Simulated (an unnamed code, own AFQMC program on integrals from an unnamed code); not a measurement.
**Ge₂ (singlet): quantum Monte Carlo beside coupled cluster at distance Ge1–Ge2 = 2.409 Å, cc-pVDZ**

How near does AFQMC come to the top of the ladder for Ge₂ (singlet)?

Computed with the unnamed code, Gaussian basis, and an in-house AFQMC program on its integrals; all values are calculated. Level: cc-pVDZ, frozen cores.

To be run: PBE (unrestricted); r2SCAN (unrestricted); PBE0 (unrestricted); B3LYP (unrestricted); wB97M-V (unrestricted); B2PLYP (unrestricted); CCSD(T) on RHF; CCSDT(Q) on RHF; CCSDTQ on RHF; Phaseless AFQMC, CISD trial on RHF; Phaseless AFQMC, single-determinant trial on RHF; Free-projection AFQMC, CISD trial on RHF; Free-projection AFQMC, CID trial on RHF; Free-projection AFQMC, CISD trial on RHF; UHF; CCSD(T) on UHF; CCSDT(Q) on UHF; CCSDTQ on UHF; Phaseless AFQMC, CISD trial on UHF; Phaseless AFQMC, single-determinant trial on UHF; Free-projection AFQMC, CISD trial on UHF; Free-projection AFQMC, CID trial on UHF; Free-projection AFQMC, CISD trial on UHF.

16 further runs of the same task are left out: 16 that didn't finish.

### Step 1. The system

The geometry derives from a PBE0/def2-TZVP stationary point (not a proven minimum). One bond is set to the value named and the two fragments are kept rigid. No spin-orbit coupling is included. The filled d shell of Ge may be among the frozen orbitals whatever the setting's name suggests; the logs give the count.

2 atoms, charge 0, spin multiplicity 1.

Atoms are counted from 1 here; the program's logs count them from 0.

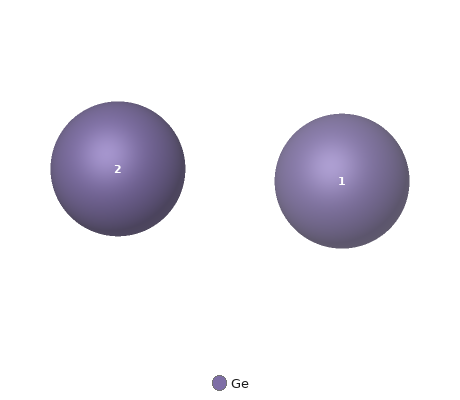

The geometry (germanium purple); atoms are numbered from 1 in the order of the file.

### Step 2. PBE (unrestricted)

File in.yaml:

```yaml
crystal:
  periodic: [false, false, false]
  atoms:
    - {symbol: Ge, position_ang: [0.000000, 0.000000, 0.000000]}
    - {symbol: Ge, position_ang: [0.000000, 0.000000, 2.409455]}
basis:
  gaussian: {orbitals: cc-pVDZ}
magnetization: {spin_polarized: true, initial_magnetization: 0}
hamiltonian: {xc: {name: PBE}}
output: {orbitals: {seedname: orbitals}}
```

Command:

```
$ dft run in.yaml --threads 1 --pin off --events-out ev --progress --plain --max-ram 1382MiB
```

What it wrote, cut to the lines that bear on the results:

```text
Functional definition: PBE
  name "PBE"
  cite "Perdew, Burke & Ernzerhof, Phys. Rev. Lett. 77, 3865 (1996) doi:10.1103/PhysRevLett.77.3865"
  parent pbe
[...]
658 factors; integrals over basis functions are off by at most 7.0e-4 eV
[...]
mean field -113015.81113997 eV, -4153.2544545257 hartree, gradient 2.9e-7 eV, S^2 1.003324; 15 other end points of the search recorded, 0 dependent functions left out
reference -113015.81116600 eV, -4153.2544554823 hartree; 32, 32 occupied and 22, 22 virtual orbitals, 658 factors
Total energy: -113015.81116600 eV, -4153.2544554823 hartree
```

Run time: 15 s. Hardware: 1 thread of Intel Xeon Platinum 8175M at 2.50GHz (Skylake/Cascade Lake), shared host.

From the report: ⟨S²⟩ of the determinant 1.003 (pure singlet: 0.00). The determinant is far from a pure spin state, so its energy mixes those of several spin states (harmless only where they are near-degenerate, as at dissociation).

### Step 3. r2SCAN (unrestricted)

in.yaml: that of step 2 with these lines changed.

```diff
@@ -8,3 +8,2 @@
 magnetization: {spin_polarized: true, initial_magnetization: 0}
-hamiltonian: {xc: {name: PBE}}
-output: {orbitals: {seedname: orbitals}}
+hamiltonian: {xc: {name: r2SCAN}}
```

Launched as before.

What it wrote, cut to the lines that bear on the results:

```text
Functional definition: r2SCAN
  name "r2SCAN"
  cite "Furness, Kaplan, Ning, Perdew & Sun, J. Phys. Chem. Lett. 11, 8208 (2020) doi:10.1021/acs.jpclett.0c02405"
  cite "Furness, Kaplan, Ning, Perdew & Sun, J. Phys. Chem. Lett. 11, 9248 (2020) doi:10.1021/acs.jpclett.0c03077"
  parent r2scan
[...]
658 factors; integrals over basis functions are off by at most 7.0e-4 eV
[...]
mean field -113032.08999899 eV, -4153.8526915604 hartree, gradient 6.0e-6 eV, S^2 1.008024; 13 other end points of the search recorded, 0 dependent functions left out
reference -113032.09000787 eV, -4153.8526918870 hartree; 32, 32 occupied and 22, 22 virtual orbitals, 658 factors
Total energy: -113032.09000787 eV, -4153.8526918870 hartree
```

Run time: 34 s. Hardware: 1 thread of Intel Xeon Platinum 8175M at 2.50GHz (Skylake/Cascade Lake), shared host.

From the report: ⟨S²⟩ of the determinant 1.008 (pure singlet: 0.00). The determinant is far from a pure spin state, so its energy mixes those of several spin states (harmless only where they are near-degenerate, as at dissociation).

### Step 4. PBE0 (unrestricted)

in.yaml: that of step 3 with these lines changed.

```diff
@@ -8,2 +8,3 @@
 magnetization: {spin_polarized: true, initial_magnetization: 0}
-hamiltonian: {xc: {name: r2SCAN}}
+hamiltonian: {xc: {name: PBE0}}
+output: {orbitals: {seedname: orbitals}}
```

Launched as before.

What it wrote, cut to the lines that bear on the results:

```text
Functional definition: PBE0
  name "PBE0"
  cite "Adamo & Barone, J. Chem. Phys. 110, 6158 (1999) doi:10.1063/1.478522"
  cite "Perdew, Burke & Ernzerhof, Phys. Rev. Lett. 77, 3865 (1996) doi:10.1103/PhysRevLett.77.3865"
  parent pbe
[...]
658 factors; integrals over basis functions are off by at most 7.0e-4 eV
[...]
mean field -113018.50663016 eV, -4153.3535119631 hartree, gradient 6.4e-6 eV, S^2 1.004613; 12 other end points of the search recorded, 0 dependent functions left out
reference -113018.50664977 eV, -4153.3535126837 hartree; 32, 32 occupied and 22, 22 virtual orbitals, 658 factors
Total energy: -113018.50664977 eV, -4153.3535126837 hartree
```

It took 17 s on 1 thread of Intel Xeon Platinum 8175M at 2.50GHz (Skylake/Cascade Lake), shared host.

From the report: ⟨S²⟩ of the determinant 1.005 (pure singlet: 0.00). The determinant is far from a pure spin state, so its energy mixes those of several spin states (harmless only where they are near-degenerate, as at dissociation).

### Step 5. B3LYP (unrestricted)

in.yaml: that of step 4 with these lines changed.

```diff
@@ -8,3 +8,2 @@
 magnetization: {spin_polarized: true, initial_magnetization: 0}
-hamiltonian: {xc: {name: PBE0}}
-output: {orbitals: {seedname: orbitals}}
+hamiltonian: {xc: {name: B3LYP}}
```

Same command.

What it wrote, cut to the lines that bear on the results:

```text
Functional definition: B3LYP
  name "B3LYP"
  cite "Stephens, Devlin, Chabalowski & Frisch, J. Phys. Chem. 98, 11623 (1994) doi:10.1021/j100096a001"
  cite "Becke, Phys. Rev. A 38, 3098 (1988) doi:10.1103/PhysRevA.38.3098"
  cite "Lee, Yang & Parr, Phys. Rev. B 37, 785 (1988) doi:10.1103/PhysRevB.37.785"
  cite "Vosko, Wilk & Nusair, Can. J. Phys. 58, 1200 (1980) doi:10.1139/p80-159"
[...]
658 factors; integrals over basis functions are off by at most 7.0e-4 eV
[...]
mean field -113035.39841871 eV, -4153.9742737427 hartree, gradient 4.4e-6 eV, S^2 1.002959; 12 other end points of the search recorded, 0 dependent functions left out
reference -113035.39860170 eV, -4153.9742804674 hartree; 32, 32 occupied and 22, 22 virtual orbitals, 658 factors
Total energy: -113035.39860170 eV, -4153.9742804674 hartree
```

It took 20 s on 1 thread of Intel Xeon Platinum 8175M at 2.50GHz (Skylake/Cascade Lake), shared host.

From the report: ⟨S²⟩ of the determinant 1.003 (pure singlet: 0.00). The determinant is far from a pure spin state, so its energy mixes those of several spin states (harmless only where they are near-degenerate, as at dissociation).

### Step 6. wB97M-V (unrestricted)

in.yaml: that of step 5 with these lines changed.

```diff
@@ -8,2 +8,3 @@
 magnetization: {spin_polarized: true, initial_magnetization: 0}
-hamiltonian: {xc: {name: B3LYP}}
+hamiltonian: {xc: {name: wB97M-V}}
+output: {orbitals: {seedname: orbitals}}
```

The command is unchanged.

What it wrote, cut to the lines that bear on the results:

```text
Functional definition: wB97M-V
  name "wB97M-V"
  cite "Mardirossian & Head-Gordon, J. Chem. Phys. 144, 214110 (2016) doi:10.1063/1.4952647"
  cite "Becke, J. Chem. Phys. 107, 8554 (1997) doi:10.1063/1.475007"
  cite "Vydrov & Van Voorhis, J. Chem. Phys. 133, 244103 (2010) doi:10.1063/1.3521275"
  # Of w^i u^j: cxij and so on, Table III.
[...]
  gx(w, u) = 1 - cx + cx01*u + cx10*w
[...]
658 factors; integrals over basis functions are off by at most 7.0e-4 eV
162 factors; integrals over basis functions are off by at most 3.1e-6 eV
[...]
mean field -113026.59974356 eV, -4153.6509283950 hartree, gradient 4.2e-6 eV, S^2 1.003125; 9 other end points of the search recorded, 0 dependent functions left out
reference -113026.59977123 eV, -4153.6509294119 hartree; 32, 32 occupied and 22, 22 virtual orbitals, 658 factors
Total energy: -113026.59977123 eV, -4153.6509294119 hartree
```

Wall time 34 s (1 thread of Intel Xeon Platinum 8175M at 2.50GHz (Skylake/Cascade Lake), shared host); peak memory 0.29 GiB.

From the report: ⟨S²⟩ of the determinant 1.003 (pure singlet: 0.00). The determinant is far from a pure spin state, so its energy mixes those of several spin states (harmless only where they are near-degenerate, as at dissociation).

### Step 7. B2PLYP (unrestricted)

in.yaml: that of step 6 with these lines changed.

```diff
@@ -8,3 +8,3 @@
 magnetization: {spin_polarized: true, initial_magnetization: 0}
-hamiltonian: {xc: {name: wB97M-V}}
-output: {orbitals: {seedname: orbitals}}
+hamiltonian: {xc: {name: B2PLYP}}
+correlation: {electrons: outside_noble_gas}
```

Launched as before.

What it wrote, cut to the lines that bear on the results:

```text
Functional definition: B2PLYP
  name "B2PLYP"
  cite "Grimme, J. Chem. Phys. 124, 034108 (2006) doi:10.1063/1.2148954"
  cite "Becke, Phys. Rev. A 38, 3098 (1988) doi:10.1103/PhysRevA.38.3098"
  cite "Lee, Yang & Parr, Phys. Rev. B 37, 785 (1988) doi:10.1103/PhysRevB.37.785"
[...]
658 factors; integrals over basis functions are off by at most 7.0e-4 eV
[...]
mean field -113008.96199691 eV, -4153.0027531609 hartree, gradient 2.0e-6 eV, S^2 1.005433; 13 other end points of the search recorded, 0 dependent functions left out
28 core orbitals not correlated: weight in the atoms' cores, before any rotation towards them, 0.999 or more for the frozen orbitals, at most 0.000 for the correlated occupied ones
reference -113008.96211389 eV, -4153.0027574599 hartree; 4, 4 occupied and 22, 22 virtual orbitals, 658 factors
second order -4.36971629 eV of doubles, -0.00000000 eV of singles
Total energy: -113010.14193729 eV, -4153.0461151701 hartree
```

Wall time 14 s (1 thread of Intel Xeon Platinum 8175M at 2.50GHz (Skylake/Cascade Lake), shared host).

From the report: ⟨S²⟩ of the determinant 1.005 (pure singlet: 0.00). The determinant is far from a pure spin state, so its energy mixes those of several spin states (harmless only where they are near-degenerate, as at dissociation).

### Step 8. CCSD(T) on RHF

File in.yaml:

```yaml
crystal:
  periodic: [false, false, false]
  atoms:
    - {symbol: Ge, position_ang: [0.000000, 0.000000, 0.000000]}
    - {symbol: Ge, position_ang: [0.000000, 0.000000, 2.409455]}
basis:
  gaussian: {orbitals: cc-pVDZ}
magnetization: {spin_polarized: false}
correlation: {method: ccsd_t, electrons: outside_noble_gas, hamiltonian_folder: ham}
```

The command is unchanged.

What it wrote, cut to the lines that bear on the results:

```text
Functional definition: HF
  name "HF"
  cite "Fock, Z. Phys. 61, 126 (1930) doi:10.1007/BF01340294"
  parent pbe
[...]
658 factors; integrals over basis functions are off by at most 7.0e-4 eV
[...]
mean field -112943.27923924 eV, -4150.5889563377 hartree, gradient 2.1e-6 eV, S^2 0.000000; 9 other end points of the search recorded, 0 dependent functions left out; unrestricted orbitals would lower it
[...]
reference -112943.27923924 eV, -4150.5889563377 hartree; 4, 4 occupied and 22, 22 virtual orbitals, 658 factors
second order -3.58227863 eV of doubles, -0.00000000 eV of singles
cycle   1  -4.47690115 eV  change   -1.8e-4 eV  update   2.9e-3
[...]
cycle  10  -4.47818642 eV  change   -4.6e-6 eV  update   3.1e-6
perturbative correction -0.21665815 eV, -0.0079620403 hartree
Total energy: -112947.97408381 eV, -4150.7614886935 hartree
```

It took 4.8 s on 1 thread of Intel Xeon Platinum 8175M at 2.50GHz (Skylake/Cascade Lake), shared host.

From the report: correlation -4.6948 eV; T1 0.018; largest double amplitude 0.19.

This run also writes the integrals to the folder ham.

### Step 9. CCSDT(Q) on RHF

in.yaml: that of step 8 with these lines changed.

```diff
@@ -8,2 +8,2 @@
 magnetization: {spin_polarized: false}
-correlation: {method: ccsd_t, electrons: outside_noble_gas, hamiltonian_folder: ham}
+correlation: {method: ccsdt_q, electrons: outside_noble_gas}
```

Launched as before.

What it wrote, cut to the lines that bear on the results:

```text
Functional definition: HF
  name "HF"
  cite "Fock, Z. Phys. 61, 126 (1930) doi:10.1007/BF01340294"
  parent pbe
[...]
1057 factors; integrals over basis functions are off by at most 9.2e-8 eV
[...]
mean field -112943.27929301 eV, -4150.5889583138 hartree, gradient 9.3e-7 eV, S^2 0.000000; 10 other end points of the search recorded, 0 dependent functions left out; unrestricted orbitals would lower it
[...]
reference -112943.27929301 eV, -4150.5889583138 hartree; 4, 4 occupied and 22, 22 virtual orbitals, 1057 factors
second order -3.58229801 eV of doubles, -0.00000000 eV of singles
cycle   1  -4.13902733 eV  change   -5.6e-1 eV  update   9.9e-2
[...]
cycle  26  -4.76016682 eV  change    4.5e-7 eV  update   4.6e-7
perturbative correction -0.05958880 eV, -0.0021898479 hartree
Total energy: -112948.09904863 eV, -4150.7660810658 hartree
```

Run time: 7.5 s. Hardware: 1 thread of Intel Xeon Platinum 8175M at 2.50GHz (Skylake/Cascade Lake), shared host.

From the report: correlation -4.8198 eV; T1 0.018; largest double amplitude 0.49.

### Step 10. CCSDTQ on RHF

in.yaml: that of step 9 with these lines changed.

```diff
@@ -8,2 +8,2 @@
 magnetization: {spin_polarized: false}
-correlation: {method: ccsdt_q, electrons: outside_noble_gas}
+correlation: {method: ccsdtq, electrons: outside_noble_gas}
```

Launched as before.

What it wrote, cut to the lines that bear on the results:

```text
Functional definition: HF
  name "HF"
  cite "Fock, Z. Phys. 61, 126 (1930) doi:10.1007/BF01340294"
  parent pbe
[...]
1057 factors; integrals over basis functions are off by at most 9.2e-8 eV
[...]
mean field -112943.27929301 eV, -4150.5889583138 hartree, gradient 9.3e-7 eV, S^2 0.000000; 10 other end points of the search recorded, 0 dependent functions left out; unrestricted orbitals would lower it
[...]
reference -112943.27929301 eV, -4150.5889583138 hartree; 4, 4 occupied and 22, 22 virtual orbitals, 1057 factors
second order -3.58229801 eV of doubles, -0.00000000 eV of singles
cycle   1  -4.13902733 eV  change   -5.6e-1 eV  update   9.9e-2
[...]
cycle  40  -4.84521835 eV  change    3.0e-7 eV  update   4.5e-7
WARN: these amplitudes may be one of several solutions (largest doubles amplitude 0.93, level shift 0.00 eV)
Total energy: -112948.12451136 eV, -4150.7670168040 hartree
```

It took 65 s on 1 thread of Intel Xeon Platinum 8175M at 2.50GHz (Skylake/Cascade Lake), shared host; peak memory 0.28 GiB.

From the report: correlation -4.8452 eV; T1 0.017; largest double amplitude 0.93. The report flags that the cluster equations may have other roots.

(Part 1 of 3 ends here.)
